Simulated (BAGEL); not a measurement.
**C2H2F2 (vinylidene fluoride): PBE0/aug-cc-pVDZ (density fitting with qzvpp-jkfit)**

Aim: the energy change on altering one bond length of C2H2F2 (vinylidene fluoride) at PBE0/aug-cc-pVDZ (density fitting with qzvpp-jkfit), from 2 runs. 

The results are computed with BAGEL 1.2.2.

**What was measured.**

From NIST CCCBDB, for the gas: dipole moment 1.38 D.

The results are compared with them further down.

## Step 1: Starting point

The species is C2H2F2 (6 atoms), meant as a singlet with charge 0. As SMILES, `C=C(F)F`. The shape is that of a PBE0-D4/def2-TZVP optimisation.

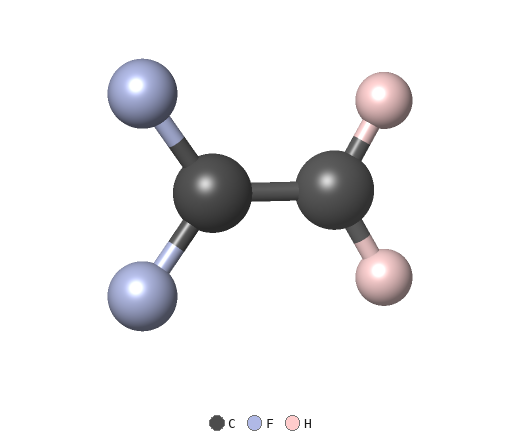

Viewed from a chosen angle; carbon dark grey, fluorine light blue, hydrogen pink.

## Step 2: A single-point energy at PBE0/aug-cc-pVDZ (density fitting with qzvpp-jkfit)

The input, job.json:

```json
{ "bagel" : [

{
  "title" : "molecule",
  "basis" : "aug-cc-pvdz.json",
  "df_basis" : "qzvpp-jkfit",
  "angstrom" : true,
  "geometry" : [
    { "atom" : "C", "xyz" : [   -0.115900,    0.471000,   -0.544400 ] },
    { "atom" : "C", "xyz" : [    0.105000,   -0.394600,    0.420100 ] },
    { "atom" : "F", "xyz" : [   -0.454900,   -0.363600,    1.607600 ] },
    { "atom" : "F", "xyz" : [    0.919200,   -1.422100,    0.343000 ] },
    { "atom" : "H", "xyz" : [    0.394200,    0.360600,   -1.488400 ] },
    { "atom" : "H", "xyz" : [   -0.805600,    1.284800,   -0.384200 ] }
  ]
},
{
  "title" : "ks",
  "xc_func" : "pbe0"
},
{
  "title" : "print",
  "file" : "orbitals.molden",
  "orbitals" : true
}

]}
```

The basis set aug-cc-pVDZ is read from a file made from the Basis Set Exchange's data (not shown).

On the command line:

```bash
$ BAGEL_NUM_THREADS=1 BAGEL job.json > job.out
```

The log of the run:

```text
* using 1 threads per process

  ===============================================================
  ===============================================================

  *** Geometry ***

  { "atom" : "C", "xyz" : [     -0.219019,      0.890061,     -1.028767 ] },
  { "atom" : "C", "xyz" : [      0.198421,     -0.745686,      0.793874 ] },
  { "atom" : "F", "xyz" : [     -0.859636,     -0.687104,      3.037924 ] },
  { "atom" : "F", "xyz" : [      1.737036,     -2.687380,      0.648176 ] },
  { "atom" : "H", "xyz" : [      0.744930,      0.681435,     -2.812668 ] },
  { "atom" : "H", "xyz" : [     -1.522363,      2.427920,     -0.726033 ] },

  Number of auxiliary basis functions:      340

  Since a DF basis is specified, we compute 2- and 3-index integrals:
    o Being stored without compression. Storage requirement is 0.033 GB

  Number of basis functions:      110
  Number of electrons      :       32

    * METHOD: MOLECULE                             0.14

  *** Kohn-Sham DFT ***

    * Removing 9846 points whose weight is below 1.00e-10
    * Grid points: 79590

  === Nuclear Repulsion ===
   118.2531916271

       - DIIS with orbital gradients will be used.

  === KS iteration (pbe0 / aug-cc-pvdz.json) ===
      0       -245.58981845          0.10248897           0.27
      1       -187.86237503          0.15536332           0.27
      2       -243.55320773          0.13703398           0.27
      3       -267.16067349          0.08893623           0.27
      4       -270.63714751          0.10005775           0.27
      5       -269.53113997          0.10729416           0.27
      6       -276.08867476          0.03514584           0.28
      7       -275.67812371          0.04534797           0.27
      8       -276.68491539          0.01602868           0.27
      9       -276.80078892          0.00690339           0.27
     10       -276.82014447          0.00147362           0.27
     11       -276.82108275          0.00022595           0.27
     12       -276.82110438          0.00003692           0.27
     13       -276.82110501          0.00000704           0.27
     14       -276.82110503          0.00000169           0.27
     15       -276.82110504          0.00000101           0.28
     16       -276.82110504          0.00000031           0.27
     17       -276.82110504          0.00000004           0.27
     18       -276.82110504          0.00000003           0.27
     19       -276.82110504          0.00000000           0.27
    * SCF iteration converged.

    * Permanent dipole moment:
           (    0.081890,    -0.320807,     0.357497) a.u.

    * METHOD: KS                                   5.94

    * METHOD: PRINT                                0.03

  ===============================================================
```

It took 6.3 s on 1 thread of Arm Neoverse V1, shared host; peak memory 0.41 GiB.

## Step 3: The distorted shape, same level

The input, job.json:

```json
{ "bagel": [

{
  "title": "molecule",
  "basis": "aug-cc-pvdz.json",
  "df_basis": "qzvpp-jkfit",
  "angstrom": "true",
  "geometry": [
    { "atom": "C", "xyz": [       0.052064,       0.461700,      -0.900636 ] },
    { "atom": "C", "xyz": [       0.272964,      -0.403900,       0.063864 ] },
    { "atom": "F", "xyz": [      -0.454900,      -0.363600,       1.607600 ] },
    { "atom": "F", "xyz": [       1.087164,      -1.431400,      -0.013236 ] },
    { "atom": "H", "xyz": [       0.562164,       0.351300,      -1.844636 ] },
    { "atom": "H", "xyz": [      -0.637636,       1.275500,      -0.740436 ] }
  ]
},

{ "title": "ks", "xc_func": "pbe0" },

{ "title": "print", "file": "orbitals.molden", "orbitals": "true" }

]}
```

The basis set aug-cc-pVDZ is read from a file made from the Basis Set Exchange's data (not shown).

On the command line:

```bash
$ BAGEL_NUM_THREADS=1 BAGEL job.json > job.out
```

The log of the run:

```text
* using 1 threads per process

  ===============================================================
  ===============================================================

  *** Geometry ***

  { "atom" : "C", "xyz" : [      0.098387,      0.872487,     -1.701955 ] },
  { "atom" : "C", "xyz" : [      0.515827,     -0.763260,      0.120685 ] },
  { "atom" : "F", "xyz" : [     -0.859636,     -0.687104,      3.037924 ] },
  { "atom" : "F", "xyz" : [      2.054442,     -2.704954,     -0.025012 ] },
  { "atom" : "H", "xyz" : [      1.062336,      0.663861,     -3.485857 ] },
  { "atom" : "H", "xyz" : [     -1.204957,      2.410346,     -1.399221 ] },

  Number of auxiliary basis functions:      340

  Since a DF basis is specified, we compute 2- and 3-index integrals:
    o Being stored without compression. Storage requirement is 0.033 GB

  Number of basis functions:      110
  Number of electrons      :       32

    * METHOD: MOLECULE                             0.14

  *** Kohn-Sham DFT ***

    * Removing 9324 points whose weight is below 1.00e-10
    * Grid points: 80112

  === Nuclear Repulsion ===
   108.6187861241

       - DIIS with orbital gradients will be used.

  === KS iteration (pbe0 / aug-cc-pvdz.json) ===
      0       -247.84794504          0.09466855           0.27
      1       -190.45549253          0.15226201           0.28
      2       -244.37357338          0.13750695           0.27
      3       -266.82698731          0.08390184           0.27
      4       -272.47714236          0.08908167           0.27
      5       -273.14189748          0.08428088           0.27
      6       -273.43416313          0.08145194           0.27
      7       -228.92117562          0.20396067           0.27
      8       -274.72069816          0.06203245           0.27
      9       -276.52262063          0.01991981           0.27
     10       -276.62252176          0.01424453           0.27
     11       -276.75942357          0.00262205           0.27
     12       -276.76344206          0.00050457           0.27
     13       -276.76353618          0.00030736           0.27
     14       -276.76358090          0.00015889           0.27
     15       -276.76359947          0.00002180           0.28
     16       -276.76359967          0.00001751           0.28
     17       -276.76359983          0.00000348           0.27
     18       -276.76359983          0.00000089           0.28
     19       -276.76359983          0.00000102           0.28
     20       -276.76359983          0.00000009           0.28
     21       -276.76359983          0.00000004           0.28
     22       -276.76359983          0.00000001           0.27
     23       -276.76359983          0.00000001           0.28
    * SCF iteration converged.

    * Permanent dipole moment:
           (   -0.198066,    -0.387159,     1.088708) a.u.

    * METHOD: KS                                   7.06

    * METHOD: PRINT                                0.03

  ===============================================================
```

It took 7.5 s on 1 thread of Arm Neoverse V1, shared host; peak memory 0.41 GiB.

## Step 4: What came out

At PBE0/aug-cc-pVDZ (density fitting with qzvpp-jkfit):

| quantity | value |
| --- | --- |
| first shape: total energy | -276.82111 Eh |
| first shape: dipole moment | 1.24 D |
| first shape: HOMO energy | -7.79 eV |
| first shape: LUMO energy | 0.04 eV |
| first shape: HOMO–LUMO gap | 7.83 eV |
| distorted shape: total energy | -276.76360 Eh |
| distorted shape: dipole moment | 2.98 D |
| distorted shape: HOMO energy | -8.66 eV |
| distorted shape: LUMO energy | -1.61 eV |
| distorted shape: HOMO–LUMO gap | 7.05 eV |
| energy change with the C2–F3 bond stretched from 1.313 to 1.707 Å | 1.565 eV |

**Reading.** With the C2–F3 bond stretched from 1.313 to 1.707 Å the energy rises by 1.56 eV (151 kJ/mol). The first shape isn't relaxed at this level, so the change isn't measured from a minimum. The measured dipole moment is 1.38 D (NIST CCCBDB); the computed value is 0.14 D (10 %) too low.
